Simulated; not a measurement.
WSeS (P-3m1), computed twice by G0W0.

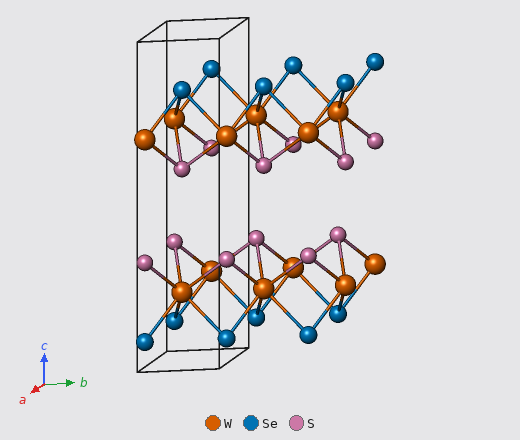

The structure (tungsten orange, selenium blue, sulfur pink). 2×3×1 cells are drawn.

```xyz
6
Lattice="3.2481 0.0000 0.0000 -1.6241 2.8129 0.0000 0.0000 0.0000 13.4588" Properties=species:S:1:pos:R:3 pbc="T T T"
W     0.0000    1.8753    3.4568
W     1.6241    0.9376   10.0019
Se    0.0000    1.8753   11.6994
Se    1.6241    0.9376    1.7594
S     1.6241    0.9376    4.9829
S     0.0000    1.8753    8.4758
```

The cell and positions are those that the Materials Project relaxed with its own functionals (PBE, PBE+U or r2SCAN), kept fixed. Spin-orbit coupling is left out unless a run names it.

The first (start LDA, 9×9×2 mesh, 322 empty bands, screening to 110 eV, hard PAW files; 1 × NVIDIA H100 80GB HBM3 (shared by 3 runs) with 4 threads of AMD EPYC 7R13 (Zen 3), shared host) gave, on its mesh: starting gap 1.13 eV, G0W0 gap 1.55 eV, RPA ε∞ (mean) 10.82, 2.1 min.

Question: The second changes mesh from 9×9×2 to 12×12×2. What does it give?

It gave: starting gap 1.04 eV, G0W0 gap 1.45 eV, RPA ε∞ (mean) 10.74, 5.2 min. The G0W0 gap moves by −0.09 eV, −0.09 eV from the start and −0.01 eV from the correction. Σc changes by −0.01 eV at the valence top and +0.07 eV at the conduction bottom, and Σx − Vxc between them by −0.08 eV.

Limits: not at the basis limit; no spin-orbit coupling.

[Paths, hosts, dates, memory and timing lines, banners, echoed tables and standing remarks are left out of the program output.]

[Logs are printed without paths, hosts, clocks, repeated set-up lines and the standing remarks that a program may print on its own settings, such as how far it seeks lower states.]

[Runs of the session that timed out or met a known fault of the program may be left out.]

[Cells called generated may have been cut or substituted from an entry of the Crystallography Open Database or the Materials Project.]

[Hosts, paths, dates, database ids (printed as entryN), source tags and the programs' standing remarks are cut or masked in the printed files.]
